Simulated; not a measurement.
## Ni: a changed input and its effect

System: Ni (Fm-3m, 1 atom in the cell).
Method of the first run: DFT, r2SCAN, PAW, plane waves, scalar-relativistic, spin-polarised.

The structure derives from an entry of the Crystallography Open Database. Text and figures count atoms from 1; the logs count them from 0 in places.

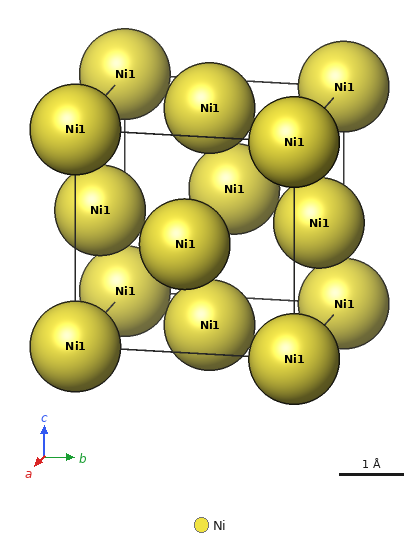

**Figure 1.** The structure as given in the input (spheres-only view of the cell 4 times as large as that of the calculation, set on its symmetry axes, seen slightly off an axis; atoms are numbered from 1 in the order of the input).

**Input, the first run**
```yaml
crystal:
  lattice:
    - [0.0, 1.7597, 1.7597]
    - [1.7597, 0.0, 1.7597]
    - [1.7597, 1.7597, 0.0]
  atoms:
    - { symbol: Ni, position: [0.0, 0.0, 0.0], spin: 2.0 }
magnetization:
  spin_polarized: true
hamiltonian:
  xc: r2scan
  pseudopotentials: { kind: paw }
basis:
  ecutwfc: 500
kpoints:
  mp_grid: { grid: [14, 14, 14] }
scf:
  occupations: { method: fermi_dirac, width: 0.1 }
  lower_state_search: "off"
  max_iter: 70
  convergence: { dm_fallback: { after: 20 } }
output:
  forces: true
  stress: true
```

Launched with:
```bash
dft run input.yaml --threads 2 --pin off --max-ram 5120MiB --backend cpu --events-out ev --progress --plain --runs-dir out
```

Hardware: 2 threads of Arm Neoverse N1, 60 GiB of memory available, shared host.

**Output, shortened to warnings, some set-up lines, iterations and results (the first run)**
```
Basis set: ecut = 500 eV, 283 PW (Γ), exchange–correlation on 80×80×80 points (64 copies of the dense FFT grid, shifted against one another)
Symmetry: 48 space group operations
k-points: 104 of 2744
Initial density: superposition of atomic densities (chi_scale 0.1, normalization cell)
[...]
SCF iter   1: F=-5845.200709 eV  HF=-5844.888924 eV  |F-HF|=3.12e-1  |Δ(HF+E_count)|=         —  Δρ=1.10e-1 (↑9.14e-2 ↓1.10e-1)  dr2=2.36e-2  dr2_τ=1.70e-2  dr2_m=1.01e0  …
SCF iter   2: F=-5845.240987 eV  HF=-5845.027071 eV  |F-HF|=2.14e-1  |Δ(HF+E_count)|=   1.38e-1  Δρ=5.59e-2 (↑3.98e-2 ↓5.59e-2)  dr2=1.76e-2  dr2_τ=1.24e-3  dr2_m=2.22e-1  …
SCF iter   3: F=-5845.277910 eV  HF=-5845.070493 eV  |F-HF|=2.07e-1  |Δ(HF+E_count)|=   4.34e-2  Δρ=1.01e-2 (↑7.00e-3 ↓1.01e-2)  dr2=2.24e-3  dr2_τ=1.08e-4  dr2_m=3.64e-3  …
SCF iter   4: F=-5845.290384 eV  HF=-5845.181074 eV  |F-HF|=1.09e-1  |Δ(HF+E_count)|=   1.11e-1  Δρ=9.49e-3 (↑4.15e-3 ↓9.49e-3)  dr2=4.82e-3  dr2_τ=5.01e-5  dr2_m=1.75e-3  …
SCF iter   5: F=-5845.293699 eV  HF=-5845.213310 eV  |F-HF|=8.04e-2  |Δ(HF+E_count)|=   3.22e-2  Δρ=7.59e-3 (↑3.59e-3 ↓7.59e-3)  dr2=3.23e-3  dr2_τ=3.76e-5  dr2_m=1.00e-3  …
[... 5 lines ...]
SCF iter  11: F=-5845.302432 eV  HF=-5845.302432 eV  |F-HF|=2.15e-7  |Δ(HF+E_count)|=   4.83e-7  Δρ=5.44e-5 (↑1.85e-5 ↓5.44e-5)  dr2=3.10e-7  dr2_τ=6.03e-10  dr2_m=3.88e-8  …
SCF iter  12: F=-5845.302432 eV  HF=-5845.302431 eV  |F-HF|=9.42e-7  |Δ(HF+E_count)|=   6.98e-7  Δρ=1.40e-5 (↑8.02e-6 ↓1.40e-5)  dr2=2.61e-9  dr2_τ=5.19e-11  dr2_m=1.17e-8  …
SCF iter  13: F=-5845.302432 eV  HF=-5845.302432 eV  |F-HF|=4.55e-7  |Δ(HF+E_count)|=   5.32e-7  Δρ=9.15e-6 (↑6.61e-6 ↓9.15e-6)  dr2=6.37e-10  dr2_τ=2.02e-11  dr2_m=6.11e-9  …
SCF iter  14: F=-5845.302432 eV  HF=-5845.302432 eV  |F-HF|=1.57e-7  |Δ(HF+E_count)|=   3.27e-7  Δρ=6.38e-6 (↑3.17e-6 ↓6.38e-6)  dr2=7.87e-10  dr2_τ=6.54e-12  dr2_m=2.24e-9  …
SCF 1 converged in 14 iterations: F = -5845.302432 eV  dr2 = 7.87e-10
this state was not tested for a lower state beside it, because the mixer in use, unlike msr1, does not test its closes by its own steps (another_mixer; see scf.mixing.algorithm and scf.lower_state_search)
SCF converged after 14 iterations
Magnetization: 0.7532 μB (9.3766 up, 8.6234 down)
Absolute magnetization: 0.9293 μB (∫|ρ↑−ρ↓|, with the PAW one-centre terms)
Spin contamination: 0.0223 ħ² per cell (⟨S²⟩ above its minimum at these occupations)
Per-site moments (μB) at R_I (Å): [(0.8228154275697298, 1.0265440373545234)]
Free energy (F): -5845.302432 eV
Harris-Foulkes:  -5845.302432 eV  (|F-HF|=1.57e-7)
Internal energy: -5845.261093 eV  (E = F + TS)
E sigma→0 (E₀):  -5845.281762 eV
Entropy (-TS):   -0.041339 eV (-41.339 meV/atom)
Fermi energy:    18.072887 eV
--- Per-component energies (eV) ---
  E_band       = -311.197642
  E_kinetic    = 281.519812
  E_local      = -3445.620536  (includes V_loc(G=0)·N_el)
  E_nonlocal   = 640.367868
  E_hartree    = 1440.480331
  E_xc         = -78.588638
  E_vxc        = -116.667297  (∫ρ·V_xc dr)
  E_paw        = -1644.163754  (= ΣΔE_a)
  E_vpaw       = -560.409170  (= ΣTr[D̂ρ^β])
  E_aug_tail   = 0.000229  (compensation charges beyond the density's cutoff)
  E_vtau       = 8.648628  (kinetic-family band-sum trace: ∫τ·v_τ [+ j·A + Jᵃ·Aᵃ] dr)
  E_ewald      = -3038.956335
  E_core_change = -0.300069  (= ΣΔE_core)
  E_smearing   = -0.041339  (= −TS)
  E_closure    = 0.000000  (closes the sum)
  Σ components = -5845.302432   (vs F -5845.302432, Δ=0.00e0)
--- Forces (eV/Å), atoms counted from 1 ---
  atom   1  Ni    -0.00000000     0.00000000    -0.00000000
  max |Σ_I F_I| component: 9.04e-32 eV/Å
--- Stress (GPa, compression-positive) ---
       -6.766502       0.000000      -0.000000
        0.000000      -6.766502      -0.000000
        0.000000       0.000000      -6.766502
  P = ⅓ Tr σ = -6.7665 GPa (-67.665 kbar)
```

The input of the second run differs as follows (lines with − go, lines with + come):
```diff
-  mp_grid: { grid: [14, 14, 14] }
+  mp_grid: { grid: [7, 7, 7] }
-  convergence: { dm_fallback: { after: 20 } }
```

Predict how the results change.

The free energy of the second run is 5.4 meV per atom lower, which comes mainly from the change of mesh; a solver setting shouldn't move a converged energy. The net moment of the cell goes from 0.75 to 0.85 μB. The pressure goes from −6.77 to −6.19 GPa. The number of SCF iterations is the same. The irreducible k-points go from 104 to 20. On the same kind of shared host the second run took about 0.32 times as long.

**Output, shortened to warnings, some set-up lines, iterations and results (the second run)**
```
Basis set: ecut = 500 eV, 283 PW (Γ), exchange–correlation on 80×80×80 points (64 copies of the dense FFT grid, shifted against one another)
Symmetry: 48 space group operations
k-points: 20 of 343
Initial density: superposition of atomic densities (chi_scale 0.1, normalization cell)
[...]
SCF iter   1: F=-5845.253433 eV  HF=-5844.922816 eV  |F-HF|=3.31e-1  |Δ(HF+E_count)|=         —  Δρ=1.18e-1 (↑9.45e-2 ↓1.18e-1)  dr2=3.54e-2  dr2_τ=1.81e-2  dr2_m=1.12e0  …
SCF iter   2: F=-5845.271024 eV  HF=-5845.072231 eV  |F-HF|=1.99e-1  |Δ(HF+E_count)|=   1.49e-1  Δρ=4.97e-2 (↑3.80e-2 ↓4.97e-2)  dr2=9.78e-3  dr2_τ=9.94e-4  dr2_m=1.86e-1  …
SCF iter   3: F=-5845.286813 eV  HF=-5845.130441 eV  |F-HF|=1.56e-1  |Δ(HF+E_count)|=   5.82e-2  Δρ=1.06e-2 (↑5.63e-3 ↓1.06e-2)  dr2=4.07e-3  dr2_τ=8.59e-5  dr2_m=1.99e-3  …
SCF iter   4: F=-5845.295158 eV  HF=-5845.202212 eV  |F-HF|=9.29e-2  |Δ(HF+E_count)|=   7.18e-2  Δρ=9.72e-3 (↑4.99e-3 ↓9.72e-3)  dr2=3.26e-3  dr2_τ=6.35e-5  dr2_m=2.22e-3  …
SCF iter   5: F=-5845.307043 eV  HF=-5845.301352 eV  |F-HF|=5.69e-3  |Δ(HF+E_count)|=   9.91e-2  Δρ=2.56e-3 (↑2.56e-3 ↓1.31e-3)  dr2=1.44e-4  dr2_τ=1.25e-5  dr2_m=1.70e-4  …
[... 5 lines ...]
SCF iter  11: F=-5845.307832 eV  HF=-5845.307832 eV  |F-HF|=3.82e-7  |Δ(HF+E_count)|=   2.70e-6  Δρ=4.47e-5 (↑1.88e-5 ↓4.47e-5)  dr2=2.31e-7  dr2_τ=5.53e-10  dr2_m=2.27e-8  …
SCF iter  12: F=-5845.307832 eV  HF=-5845.307832 eV  |F-HF|=5.78e-7  |Δ(HF+E_count)|=   1.58e-7  Δρ=2.26e-5 (↑7.83e-6 ↓2.26e-5)  dr2=1.66e-8  dr2_τ=1.19e-10  dr2_m=2.18e-8  …
SCF iter  13: F=-5845.307832 eV  HF=-5845.307832 eV  |F-HF|=2.14e-7  |Δ(HF+E_count)|=   4.04e-7  Δρ=6.05e-6 (↑5.92e-6 ↓6.05e-6)  dr2=1.83e-10  dr2_τ=8.17e-12  dr2_m=3.50e-9  …
SCF iter  14: F=-5845.307832 eV  HF=-5845.307832 eV  |F-HF|=4.48e-8  |Δ(HF+E_count)|=   1.87e-7  Δρ=3.28e-6 (↑2.53e-6 ↓3.28e-6)  dr2=4.58e-11  dr2_τ=1.17e-12  dr2_m=8.38e-10  …
SCF 1 converged in 14 iterations: F = -5845.307832 eV  dr2 = 4.58e-11
this state was not tested for a lower state beside it, because the mixer in use, unlike msr1, does not test its closes by its own steps (another_mixer; see scf.mixing.algorithm and scf.lower_state_search)
SCF converged after 14 iterations
Magnetization: 0.8475 μB (9.4237 up, 8.5763 down)
Absolute magnetization: 1.0093 μB (∫|ρ↑−ρ↓|, with the PAW one-centre terms)
Spin contamination: 0.0217 ħ² per cell (⟨S²⟩ above its minimum at these occupations)
Per-site moments (μB) at R_I (Å): [(0.9125143407085671, 1.0265440373545234)]
Free energy (F): -5845.307832 eV
Harris-Foulkes:  -5845.307832 eV  (|F-HF|=4.48e-8)
Internal energy: -5845.278273 eV  (E = F + TS)
E sigma→0 (E₀):  -5845.293053 eV
Entropy (-TS):   -0.029559 eV (-29.559 meV/atom)
Fermi energy:    18.080565 eV
--- Per-component energies (eV) ---
  E_band       = -311.760496
  E_kinetic    = 281.320812
  E_local      = -3444.568195  (includes V_loc(G=0)·N_el)
  E_nonlocal   = 640.057170
  E_hartree    = 1439.649843
  E_xc         = -78.610968
  E_vxc        = -116.706923  (∫ρ·V_xc dr)
  E_paw        = -1643.870761  (= ΣΔE_a)
  E_vpaw       = -559.818062  (= ΣTr[D̂ρ^β])
  E_aug_tail   = 0.000229  (compensation charges beyond the density's cutoff)
  E_vtau       = 8.654281  (kinetic-family band-sum trace: ∫τ·v_τ [+ j·A + Jᵃ·Aᵃ] dr)
  E_ewald      = -3038.956335
  E_core_change = -0.300069  (= ΣΔE_core)
  E_smearing   = -0.029559  (= −TS)
  E_closure    = 0.000000  (closes the sum)
  Σ components = -5845.307832   (vs F -5845.307832, Δ=0.00e0)
--- Forces (eV/Å), atoms counted from 1 ---
  atom   1  Ni    -0.00000000     0.00000000     0.00000000
  max |Σ_I F_I| component: 5.34e-32 eV/Å
--- Stress (GPa, compression-positive) ---
       -6.192764       0.000000      -0.000000
       -0.000000      -6.192764       0.000000
        0.000000      -0.000000      -6.192764
  P = ⅓ Tr σ = -6.1928 GPa (-61.928 kbar)
```

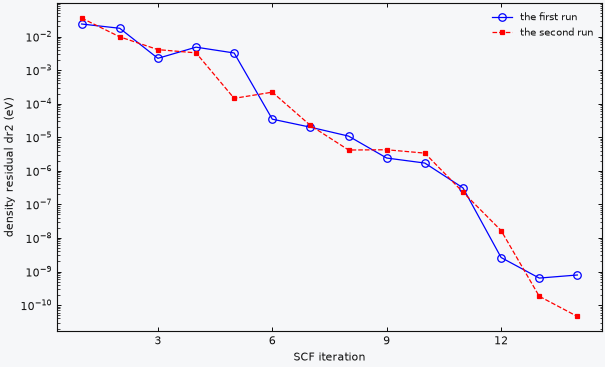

**Figure 2.** Convergence of the two runs: density residual dr2 against the SCF iteration. The first run takes 14 iterations in all, and the second run takes 14.

**The two runs side by side**

```tsv
quantity	the first run	the second run
outcome	converged	converged
free energy per atom (eV)	−5845.3024	−5845.3078
energy per atom, smearing taken to zero (eV)	−5845.2818	−5845.2931
net moment of the cell (μB)	0.75	0.85
absolute moment of the cell (μB)	0.93	1.01
pressure (GPa)	−6.77	−6.19
largest force (eV/Å)	0.000	0.000
SCF iterations	14	14
irreducible k-points	104	20
plane waves at Γ	283	283
wall time (shared host)	8 s	2.5 s
```

For both runs: Warnings: the state was not tested for a lower one. For the first run: The cell is under a tension of 6.8 GPa at this level, so it is not at its equilibrium volume. For the second run: The cell is under a tension of 6.2 GPa at this level, so it is not at its equilibrium volume.
